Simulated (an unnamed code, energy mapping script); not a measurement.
## Spin model of MnS (Browneite) from collinear orders

Wanted: the magnetic order of MnS (Browneite), its couplings and an estimate of its ordering temperature, by PBE+25 % on-site EXX.

Method: PBE with 25 % exact exchange on Mn d, ortho-atomic projectors; plane waves, collinear spin, no spin–orbit coupling, in the unnamed code.

**1. The starting structure**

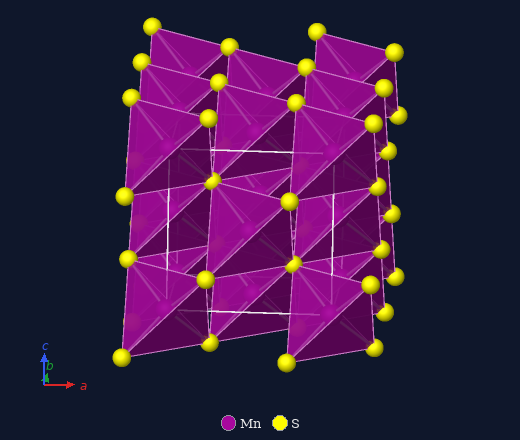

Start, viewed slightly off an axis; manganese purple, sulfur yellow. 1×2×1 cells are drawn. This picture shows the conventional cell, with its axes. Some periodic images of atoms are drawn too.

Exact exchange inside the open shell alone is meant to stand in for a hybrid functional at about the cost of a +U run; the other states stay uncorrected.

**2. Order 1: parallel, cell A of 4 atoms**

Each cell gets its own parallel run on the same mesh, so that most of the mesh error cancels in the differences.

input.yaml

```yaml
crystal:
  lattice:
    - [0.0, -2.8, -2.8]
    - [0.0, 2.8, -2.8]
    - [5.6, 0.0, 0.0]
  atoms:
    - { symbol: Mn, position: [0.5, 0.5, 0.5], spin: 4.5 }
    - { symbol: Mn, position: [0.0, 0.0, 0.0], spin: 4.5 }
    - { symbol: S, position: [0.0, 0.5, 0.75] }
    - { symbol: S, position: [0.5, 0.0, 0.25] }
magnetization:
  spin_polarized: true
kpoints:
  mp_grid: { grid: [6, 6, 4] }
hamiltonian:
  xc: pbe
  hubbard:
    sites: [{ species: Mn, l: d, exx: { coeff: 0.25 } }]
    projectors: ortho-atomic
scf:
  occupations: { method: fermi_dirac, width: 0.05 }
output:
  eigenvalues: true
```

On the command line:

```bash
> dft run input.yaml --threads 4 --pin off --max-ram 8192MiB --backend cpu --events-out ev --progress --plain --runs-dir out
```

Numbers of over 12 decimals in the logs are rounded to 6 here.

Log:

```text
Engine: dft, aarch64-unknown-linux-gnu
Pseudopotentials: kind: paw
Pseudopotential: Mn, paw, valence charge 15, recommended cutoff 420 eV (normal), Mn.paw
Pseudopotential: S, paw, valence charge 6, recommended cutoff 420 eV (normal), S.paw
Functional definition: PBE
  parameter kappa = 0.804
  parameter beta = 0.066725
  exchange = pbe_x(kappa = kappa, mu = beta*pi^2/3)
  correlation = pbe_c(beta = beta)
Crystal: 4 atoms, lattice volume = 87.808 Å³
Basis set: ecut = 420 eV, 1715 PW (Γ)
Bands: 31, of which v1, the nominal top of the filled ones, is band 21 counted from 1 (20 counted from 0)
Symmetry: 16 space group operations
Space group: F-43m (ITA 216), of the structure as read, at distance tolerance 4.4e-5 Å
Magnetic group: BNS 216.74 (UNI 1576), of the structure as read, at distance tolerance 4.4e-5 Å
k-points: 30 of 144 (time reversal used)
Non-local potential: Mn, projectors of the file, l = 0: 3, l = 1: 2, l = 2: 3, l = 3: 1
Non-local potential: S, projectors of the file, l = 0: 2, l = 1: 2, l = 2: 2
PAW form: soft (Blöchl's): semilocal exchange-correlation on the pseudo side does not see the compensation charge
PAW one-centre angular grid: Mn, 590 points (default); XC on 64 Gauss nodes
PAW one-centre angular grid: S, 110 points (default); XC on 64 Gauss nodes
Initial density: superposition of atomic densities (chi_scale 0.1, normalization cell, long waves kept (reshape's long-wave potential 0.00 eV rms))
Starting moments: Σ|m| = 9 μB on 2 of 4 sites
Initial wavefunctions: pseudopotential atomic-orbital guess
Functional: x = pbe(κ = 0.804, μ = 0.219515), c = pbe(β = 0.066725)
SCF iter   1: F=—  HF=-9593.081845 eV  |F-HF|=—  |Δ(HF+E_count)|=         —  Δρ=5.52e-2 (↑5.52e-2 ↓2.56e-2)  dr2=3.96e0  dr2_m=4.41e-1  M=10.000 μB ∫|m|=10.000 μB  β_m=1.00  ethr=3.10e-3  ⟨swp⟩=5.7  Hψ=7255  notcnv=0
preconditioner: auto → Resta (q_TF=auto, 2.413 Å⁻¹)  ε∞=5.9  [insulator: Δε(μ)=0.848 eV  Ē_g=9.084 eV  σ=0.050 eV  W_gap=1.00  n_scr=20 (ndim 8)  ℏωp=20.2 eV  f_vac=0.000  D(μ)=0.00/eV (n_scr^D=0)  ε∞_Penn≈5.9]
spin=Collinear: Resta preconditioning applied to the charge; magnetization (m = ρ↑ − ρ↓) channel mixes plain (no charge-response kernel on spin).
SCF iter   2: F=—  HF=-9592.698430 eV  |F-HF|=—  |Δ(HF+E_count)|=   3.83e-1  Δρ=1.80e-2 (↑1.80e-2 ↓1.32e-2)  dr2=8.98e-1  dr2_m=2.14e-2  M=10.000 μB ∫|m|=10.000 μB  β_m=1.00  ethr=3.10e-3  ⟨swp⟩=2.7  Hψ=3997  notcnv=0  defer=136
SCF iter   3: F=—  HF=-9592.761842 eV  |F-HF|=—  |Δ(HF+E_count)|=   6.34e-2  Δρ=7.78e-3 (↑7.78e-3 ↓6.76e-3)  dr2=2.18e-1  dr2_m=4.70e-3  M=10.000 μB ∫|m|=10.000 μB  β_m=1.00  ethr=2.14e-3  ⟨swp⟩=2.4  Hψ=2622  notcnv=0  defer=136
SCF iter   4: F=—  HF=-9592.855928 eV  |F-HF|=—  |Δ(HF+E_count)|=   9.41e-2  Δρ=4.29e-3 (↑4.29e-3 ↓2.13e-3)  dr2=2.17e-2  dr2_m=1.76e-3  M=10.000 μB ∫|m|=10.000 μB  β_m=1.00  ethr=5.19e-4  ⟨swp⟩=2.3  Hψ=3157  notcnv=0  defer=136
SCF iter   5: F=—  HF=-9592.918808 eV  |F-HF|=—  |Δ(HF+E_count)|=   6.29e-2  Δρ=1.51e-3 (↑1.51e-3 ↓1.34e-3)  dr2=4.14e-3  dr2_m=2.94e-4  M=10.000 μB ∫|m|=10.000 μB  β_m=1.00  ethr=5.16e-5  ⟨swp⟩=2.5  Hψ=3116  notcnv=0  defer=136
SCF iter   6: F=—  HF=-9592.940974 eV  |F-HF|=—  |Δ(HF+E_count)|=   2.22e-2  Δρ=7.25e-4 (↑7.25e-4 ↓5.36e-4)  dr2=6.44e-4  dr2_m=2.04e-5  M=10.000 μB ∫|m|=10.000 μB  β_m=1.00  ethr=9.85e-6  ⟨swp⟩=2.0  Hψ=2843  notcnv=0  defer=136
SCF iter   7: F=—  HF=-9592.952731 eV  |F-HF|=—  |Δ(HF+E_count)|=   1.18e-2  Δρ=3.67e-4 (↑3.67e-4 ↓2.34e-4)  dr2=1.89e-4  dr2_m=2.39e-5  M=10.000 μB ∫|m|=10.000 μB  β_m=0.30  ethr=1.53e-6  ⟨swp⟩=2.0  Hψ=3348  notcnv=0  defer=136
Mixer restart at iter 7: flushing history
spin-set hold released at iteration 7 (site moments contracting): the magnetisation degrees of freedom join the quasi-Newton model from the next iteration; the mixer history was flushed
SCF iter   8: F=—  HF=-9592.957936 eV  |F-HF|=—  |Δ(HF+E_count)|=   5.21e-3  Δρ=1.99e-4 (↑1.62e-4 ↓1.99e-4)  dr2=7.07e-5  dr2_m=3.42e-6  M=10.000 μB ∫|m|=10.000 μB  β_m=0.64  ethr=4.49e-7  ⟨swp⟩=2.0  Hψ=2670  notcnv=0  defer=136
SCF iter   9: F=—  HF=-9592.963213 eV  |F-HF|=—  |Δ(HF+E_count)|=   5.28e-3  Δρ=3.71e-4 (↑3.71e-4 ↓7.25e-5)  dr2=9.16e-5  dr2_m=2.03e-5  M=10.000 μB ∫|m|=10.000 μB  β_m=0.55  ethr=1.68e-7  ⟨swp⟩=2.0  Hψ=3097  notcnv=0  defer=136
SCF iter  10: F=—  HF=-9592.963180 eV  |F-HF|=—  |Δ(HF+E_count)|=   3.27e-5  Δρ=4.64e-5 (↑4.64e-5 ↓3.90e-5)  dr2=3.60e-6  dr2_m=8.66e-7  M=10.000 μB ∫|m|=10.000 μB  β_m=0.78  ethr=1.68e-7  ⟨swp⟩=2.0  Hψ=2916  notcnv=0  defer=136
SCF iter  11: F=—  HF=-9592.963187 eV  |F-HF|=—  |Δ(HF+E_count)|=   7.03e-6  Δρ=2.59e-5 (↑2.59e-5 ↓1.36e-5)  dr2=1.04e-6  dr2_m=1.22e-7  M=10.000 μB ∫|m|=10.000 μB  β_m=0.89  ethr=8.57e-9  ⟨swp⟩=2.0  Hψ=2360  notcnv=0  defer=136
SCF iter  12: F=—  HF=-9592.963190 eV  |F-HF|=—  |Δ(HF+E_count)|=   2.58e-6  Δρ=4.60e-6 (↑4.60e-6 ↓4.45e-6)  dr2=1.06e-7  dr2_m=5.27e-10  M=10.000 μB ∫|m|=10.000 μB  β_m=0.94  ethr=2.49e-9  ⟨swp⟩=2.0  Hψ=2460  notcnv=0  defer=136
SCF iter  13: F=-9592.963190 eV  HF=-9592.963190 eV  |F-HF|=2.06e-9  |Δ(HF+E_count)|=   2.67e-7  Δρ=3.04e-6 (↑3.04e-6 ↓9.26e-7)  dr2=9.95e-9  dr2_m=1.20e-9  M=10.000 μB ∫|m|=10.000 μB  ethr=2.38e-10  ⟨swp⟩=7.5  Hψ=6856  notcnv=0
SCF 1 converged in 13 iterations: F = -9592.963190 eV  dr2 = 9.95e-9
  greatest PAW one-centre occupation: 1.003 electrons in one spin orbital (limit 2), on the Mn atom at site 1 (counted from 0), in its partial waves of l = 1
SCF converged after 13 iterations
Magnetization: 10.0000 μB (26.0000 up, 16.0000 down)
Absolute magnetization: 10.0000 μB (∫|ρ↑−ρ↓|, with the PAW one-centre terms)
Spin contamination: 0.0271 ħ² per cell (⟨S²⟩ above its minimum at these occupations)
Per-site moments (μB) at R_I (Å): [(4.360426, 1.000259), (4.360426, 1.000259), (0.042063, 1.000259), (0.042063, 1.000259)]
Free energy (F): -9592.963190 eV
Harris-Foulkes:  -9592.963190 eV  (|F-HF|=2.06e-9)
Internal energy: -9592.963190 eV  (E = F + TS)
E sigma→0 (E₀):  -9592.963190 eV
Entropy (-TS):   -0.000000 eV (-0.000 meV/atom)
Fermi energy:    7.963858 eV
--- Per-component energies (eV) ---
  E_band       = -730.608729
  E_kinetic    = 808.714678
  E_local      = -5581.888215  (includes V_loc(G=0)·N_el)
  E_nonlocal   = 560.243421
  E_hartree    = 2285.871504
  E_xc         = -416.344573
  E_vxc        = -458.684378  (∫ρ·V_xc dr)
  E_hubbard    = 10.413713  (on-site DFT+U / exact-exchange correction)
  E_vhub       = -8.527037  (the Hubbard potential's part of the band-sum identity)
  E_paw        = -3811.779372  (= ΣΔE_a)
  E_vpaw       = -622.202017  (= ΣTr[D̂ρ^β])
  E_aug_tail   = -0.000016  (compensation charges beyond the density's cutoff)
  E_ewald      = -3448.194329
  E_smearing   = -0.000000  (= −TS)
  E_closure    = 0.000000  (closes the sum)
  Σ components = -9592.963190   (vs F -9592.963190, Δ=0.00e0)
--- On-site exact exchange (per corrected site; eV) ---
  site 0 (l=d): alpha=0.2500 dc=exchange radial=all-electron (raw norm 1.0000)  F^k = [21.0300, 9.4328, 5.8157, 0.0000]  J_bar=1.0892  alpha(F0-J_bar)=4.9852
           E_x^HF=-62.882839  E_dc=-83.710265  alpha(E_x^HF-E_dc)=5.206857
  site 1 (l=d): alpha=0.2500 dc=exchange radial=all-electron (raw norm 1.0000)  F^k = [21.0300, 9.4328, 5.8157, 0.0000]  J_bar=1.0892  alpha(F0-J_bar)=4.9852
           E_x^HF=-62.882839  E_dc=-83.710265  alpha(E_x^HF-E_dc)=5.206857
--- Band table (eV; the first three rows and the last of 60) ---
  k-point 0 ↑: bands = [... 17 lower, 2.8983, 3.0252, 3.0921, 3.8227, 4.8409, 4.8409, 7.3997, 7.3997, ... 6 higher]
  k-point 1 ↑: bands = [... 17 lower, 2.8496, 2.9262, 3.0633, 4.4648, 5.2253, 5.2253, 6.5567, 6.9830, ... 6 higher]
  k-point 2 ↑: bands = [... 17 lower, 2.7630, 2.9943, 2.9943, 5.5088, 5.5088, 6.0865, 6.0865, 6.0865, ... 6 higher]
  k-point 29 ↓: bands = [... 17 lower, 9.0925, 9.6398, 9.6398, 10.0050, 10.0050, 10.6869, 10.6869, 10.8790, ... 6 higher]
Occupation matrices written to <dir>
```

Elapsed: 4.9 s, on 4 threads of Arm Neoverse V2, shared host; peak memory 0.42 GiB; 18 s of CPU time.

Spin moment in the sphere by atom:

```
atom  spin moment in the sphere (μB)
 Mn1                            4.36
 Mn2                            4.36
  S3                            0.04
  S4                            0.04
```

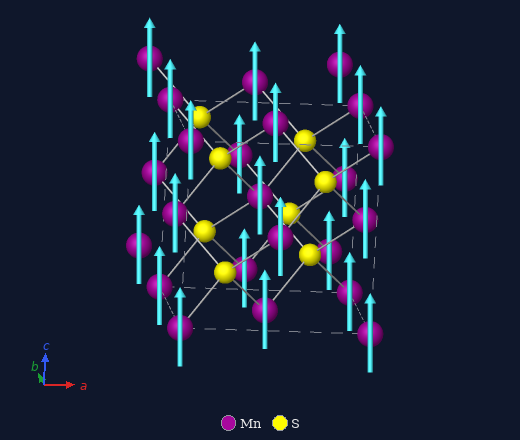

Spin moment in the sphere as arrows, the longest 4.36 μB. Up and down stand for the sign. Arrows give size and sign along the axis of quantisation, drawn up and down the page. Bonds to atoms that aren't drawn are left out. 1×2×1 conventional cells are drawn. Some periodic images of atoms are drawn too.

The run ends ferromagnetic.

**3. Compensated +− start in cell A (4 atoms)**

This order reverses 8 of the 12 neighbours at 3.96 Å and 0 of the 6 neighbours at 5.60 Å, counted for an average magnetic atom.

input.yaml, as its differences from that of step 2:

```diff
@@ -7,3 +7,3 @@
     - { symbol: Mn, position: [0.5, 0.5, 0.5], spin: 4.5 }
-    - { symbol: Mn, position: [0.0, 0.0, 0.0], spin: 4.5 }
+    - { symbol: Mn, position: [0.0, 0.0, 0.0], spin: -4.5 }
     - { symbol: S, position: [0.0, 0.5, 0.75] }
```

Log:

```text
[...]
Crystal: 4 atoms, lattice volume = 87.808 Å³
Basis set: ecut = 420 eV, 1715 PW (Γ)
Bands: 31, of which v1, the nominal top of the filled ones, is band 21 counted from 1 (20 counted from 0)
Symmetry: 8 space group operations
[...]
k-points: 30 of 144 (time reversal used)
[...]
Starting moments: Σ|m| = 9 μB on 2 of 4 sites
Starting magnetic order: antiferromagnet; a translation exchanges its spin sublattices: spin-degenerate at every k-point
[...]
SCF iter   1: F=—  HF=-9593.371937 eV  |F-HF|=—  |Δ(HF+E_count)|=         —  Δρ=4.22e-2 (↑4.22e-2 ↓4.22e-2)  dr2=4.42e0  dr2_m=2.91e-1  M=-0.000 μB ∫|m|=9.287 μB  β_m=1.00  ethr=3.10e-3  ⟨swp⟩=5.2  Hψ=7323  notcnv=0  defer=4
[...]
SCF iter  14: F=-9593.166217 eV  HF=-9593.166217 eV  |F-HF|=3.82e-11  |Δ(HF+E_count)|=   1.39e-9  Δρ=3.07e-7 (↑2.59e-7 ↓3.07e-7)  dr2=2.81e-10  dr2_m=9.47e-12  M=0.000 μB ∫|m|=9.674 μB  ethr=3.13e-11  ⟨swp⟩=1.0  Hψ=4420  notcnv=0
SCF 1 converged in 14 iterations: F = -9593.166217 eV  dr2 = 2.81e-10
[...]
SCF converged after 14 iterations
an eigenvalue changed by more than its tolerance at an iteration that met the thresholds in force, so the SCF went on 1 time: the last check found none over its tolerance
Magnetization: 0.0000 μB (21.0000 up, 21.0000 down)
Absolute magnetization: 9.6732 μB (∫|ρ↑−ρ↓|, with the PAW one-centre terms)
[...]
Per-site moments (μB) at R_I (Å): [(4.291051, 1.000259), (-4.291051, 1.000259), (2.263785141763443e-6, 1.000259), (2.263785141679065e-6, 1.000259)]
Free energy (F): -9593.166217 eV
[...]
Internal energy: -9593.166217 eV  (E = F + TS)
E sigma→0 (E₀):  -9593.166217 eV
Fermi energy:    7.623858 eV
[...]
--- On-site exact exchange (per corrected site; eV) ---
[...]
E_x^HF=-62.712385  E_dc=-83.942416  alpha(E_x^HF-E_dc)=5.307508
[...]
E_x^HF=-62.712392  E_dc=-83.942429  alpha(E_x^HF-E_dc)=5.307509
--- Band table (eV; the first three rows and the last of 60) ---
  k-point 0 ↑: bands = [... 17 lower, 4.2477, 5.9359, 6.2967, 6.2967, 8.8473, 9.5524, 9.7355, 9.9320, ... 6 higher]
  k-point 1 ↑: bands = [... 17 lower, 4.3169, 5.5938, 6.2500, 6.2500, 9.4887, 9.5959, 9.9293, 10.2262, ... 6 higher]
  k-point 2 ↑: bands = [... 17 lower, 4.3887, 5.3180, 6.1998, 6.1998, 9.6102, 9.9266, 10.6111, 10.8234, ... 6 higher]
  k-point 29 ↓: bands = [... 17 lower, 4.0539, 4.1368, 4.1368, 4.6960, 9.7675, 9.7675, 10.0301, 10.1917, ... 6 higher]
Occupation matrices written to <dir>
```

The job ended after 5.7 s (4 threads; peak memory 0.44 GiB).

Spin moment in the sphere by atom:

```
atom  spin moment in the sphere (μB)
 Mn1                            4.29
 Mn2                           -4.29
  S3                            0.00
  S4                            0.00
```

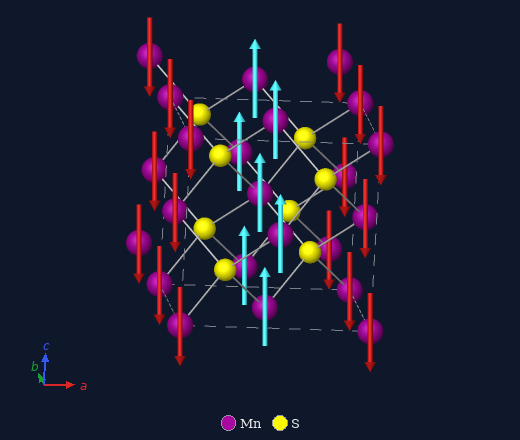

Spin moment in the sphere as arrows, the longest 4.29 μB. Up and down stand for the sign. Arrows give size and sign along the axis of quantisation, drawn up and down the page. The two directions have two colours. Bonds to atoms that aren't drawn are left out. 1×2×1 conventional cells are drawn. Some periodic images of atoms are drawn too.

The run ends antiferromagnetic, 101.51 meV a magnetic atom below the parallel order of its cell.

**4. Run 3 (parallel; cell B, 4 atoms)**

The parallel order again, as the reference for this cell.

This run holds the same structure in another cell (c 5.600 → 6.859 Å, α 90.0 → 73.2°, β 90.0 → 73.2°, γ 90.0 → 60.0°).

input.yaml, the sections that differ from step 3:

```yaml
crystal:
  lattice:
    - [0.0, -2.8, -2.8]
    - [-2.8, 0.0, -2.8]
    - [2.8, 2.8, -5.6]
  atoms:
    - { symbol: Mn, position: [0.5, 0.5, 0.5], spin: 4.5 }
    - { symbol: Mn, position: [0.0, 0.0, 0.0], spin: 4.5 }
    - { symbol: S, position: [0.125, 0.125, 0.625] }
    - { symbol: S, position: [0.625, 0.625, 0.125] }
kpoints:
  mp_grid: { grid: [7, 7, 7] }
# magnetization, hamiltonian, scf, output: as in step 3
```

Log:

```text
[...]
Crystal: 4 atoms, lattice volume = 87.808 Å³
Basis set: ecut = 420 eV, 1731 PW (Γ)
Bands: 31, of which v1, the nominal top of the filled ones, is band 21 counted from 1 (20 counted from 0)
Symmetry: 12 space group operations
[...]
k-points: 44 of 343 (time reversal used)
[...]
Starting moments: Σ|m| = 9 μB on 2 of 4 sites
[...]
k-point 0 ↑: bands = [... 17 lower, 2.8980, 2.9949, 2.9949, 3.2813, 6.3726, 6.3726, 7.3995, 7.3995, ... 6 higher]
  k-point 1 ↑: bands = [... 17 lower, 2.8954, 2.9800, 2.9800, 3.4880, 6.4236, 6.4236, 6.9932, 7.3454, ... 6 higher]
  k-point 2 ↑: bands = [... 17 lower, 2.8910, 2.9454, 2.9454, 4.0065, 6.2655, 6.5648, 6.5648, 7.1975, ... 6 higher]
  k-point 43 ↓: bands = [... 17 lower, 9.3279, 9.6956, 9.7068, 9.9076, 9.9378, 10.8082, 10.8198, 10.8206, ... 6 higher]
Occupation matrices written to <dir>
[key lines of the parts left out:]
SCF converged after 13 iterations
Magnetization: 10.0000 μB (26.0000 up, 16.0000 down)
Free energy (F): -9592.963743 eV
Fermi energy:    7.970875 eV
```

Run time: 6.9 s. Hardware: 4 threads; peak memory 0.48 GiB; 26 s of CPU time.

The run ends ferromagnetic. For each magnetic atom its energy differs from the parallel run of the first cell by -0.28 meV, an error that one common reference would have brought in.

**5. Run 4 (compensated +−; cell B, 4 atoms)**

This order reverses 6 of the 12 neighbours at 3.96 Å and 6 of the 6 neighbours at 5.60 Å, counted for an average magnetic atom.

input.yaml, as its differences from that of step 4:

```diff
@@ -7,3 +7,3 @@
     - { symbol: Mn, position: [0.5, 0.5, 0.5], spin: 4.5 }
-    - { symbol: Mn, position: [0.0, 0.0, 0.0], spin: 4.5 }
+    - { symbol: Mn, position: [0.0, 0.0, 0.0], spin: -4.5 }
     - { symbol: S, position: [0.125, 0.125, 0.625] }
```

Log:

```text
[...]
Crystal: 4 atoms, lattice volume = 87.808 Å³
Basis set: ecut = 420 eV, 1731 PW (Γ)
Bands: 31, of which v1, the nominal top of the filled ones, is band 21 counted from 1 (20 counted from 0)
Symmetry: 6 space group operations
[...]
k-points: 44 of 343 (time reversal used)
[...]
Starting moments: Σ|m| = 9 μB on 2 of 4 sites
[...]
k-point 0 ↑: bands = [... 17 lower, 4.7844, 6.1174, 6.7934, 6.7934, 8.8563, 9.7817, 9.7817, 10.6260, ... 6 higher]
  k-point 1 ↑: bands = [... 17 lower, 4.7798, 5.9606, 6.7892, 6.7892, 9.0642, 9.7906, 9.7906, 10.6331, ... 6 higher]
  k-point 2 ↑: bands = [... 17 lower, 4.7693, 5.6315, 6.7798, 6.7798, 9.5370, 9.8103, 9.8103, 10.6470, ... 6 higher]
  k-point 43 ↓: bands = [... 17 lower, 4.0123, 4.7094, 4.9939, 5.2544, 9.4807, 9.6073, 9.9965, 10.3787, ... 6 higher]
Occupation matrices written to <dir>
[key lines of the parts left out:]
SCF converged after 14 iterations
Magnetization: 0.0000 μB (21.0000 up, 21.0000 down)
Free energy (F): -9593.120103 eV
Fermi energy:    7.885467 eV
```

Wall time 7.9 s (4 threads); peak memory 0.5 GiB.

The run ends antiferromagnetic, 78.18 meV a magnetic atom below the parallel order of its cell.

**6. Mapping onto a Heisenberg model**

Each energy difference is a sum of couplings weighted by the pairs that the order reverses. A few near shells are fitted to the differences by least squares. Energies are those extrapolated to zero occupation width, not the free energies F.

Energies from the parallel order of the same cell:

```
                   order  atoms  energy (meV a magnetic atom)  moments (μB)  moments kept as typed  opposed neighbours at 3.96, 5.60 Å
      parallel in cell A      4                          0.00          4.36                    yes                                0, 0
compensated +− in cell A      4                       -101.51          4.29                    yes                                8, 0
      parallel in cell B      4                          0.00          4.36                    yes                                0, 0
compensated +− in cell B      4                        -78.18          4.31                    yes                                6, 6
```

Couplings from the energies, with E = −Σ J e·e over ordered pairs:

```
 pair  distance (Å)  neighbours  J (meV)
Mn–Mn          3.96          12    -6.34
Mn–Mn          5.60           6   -0.170
```

These orders cannot tell some unfitted shells from fitted ones: the value at 3.96 Å holds J(3.96) + 2 J(6.86); other unfitted shells add to the values wholly or in part. No temperature is drawn.

**7. Beside the first set of runs**

The first set of orders, under PBE+U (4 eV), took 94 s of CPU time summed over its finished orders (seed run apart), these 96 s.

```
        quantity  this set  first set
J at 3.96 Å, meV     -6.34      -6.54
J at 5.60 Å, meV    -0.170     -0.167
```

The coupling that led in the first set goes from -6.54 to -6.34 meV.

**8. Summary of results**

```json
{
 "lowest order tried": "compensated +− in cell A",
 "largest fitted value (a combination of shells), Mn–Mn at 3.96 Å": "-6.34 meV"
}
```

What this shows: Of the orders tried, MnS (Browneite) prefers the order “compensated +− in cell A” under PBE+25 % on-site EXX, with 8 of 12 neighbours at 3.96 Å and 0 of 6 neighbours at 5.60 Å opposed. Orders that were not tried, spirals among them, may lie lower. The coupling at 3.96 Å is 0.97 times that of the first set, at 1.0 times the CPU time. The largest fitted value is -6.3 meV, at 3.96 Å. It is a combination of shells that these orders cannot split, so neither its size nor its sign can be laid on that pair alone. The orders also reverse pairs at 6.86 Å, which are not fitted, so the fitted values hold their part too. No fitted order reverses the pairs at 7.92 Å, so their coupling is unknown and is set to zero in the model. 2 energy differences fix 2 couplings with none to spare, so the fit tests nothing. In the fitted orders moments change by up to 1.6 % against the parallel run of the same cell, so their size stays put. With a near shell that the orders cannot separate, no temperature is given.

[Logs and program files are shortened in this print: banners, set-up blocks, solver, clock and traceback lines can be left out without a mark of their own.]

[Logs are printed without paths, hosts, clocks, repeated set-up lines and the standing remarks that a program may print on its own settings, such as how far it seeks lower states.]

[Hosts, paths, dates, database ids (printed as entryN), source tags and the programs' standing remarks are cut or masked in the printed files.]

[Where a cell is said to come from a database of computed structures, the database is the Materials Project.]
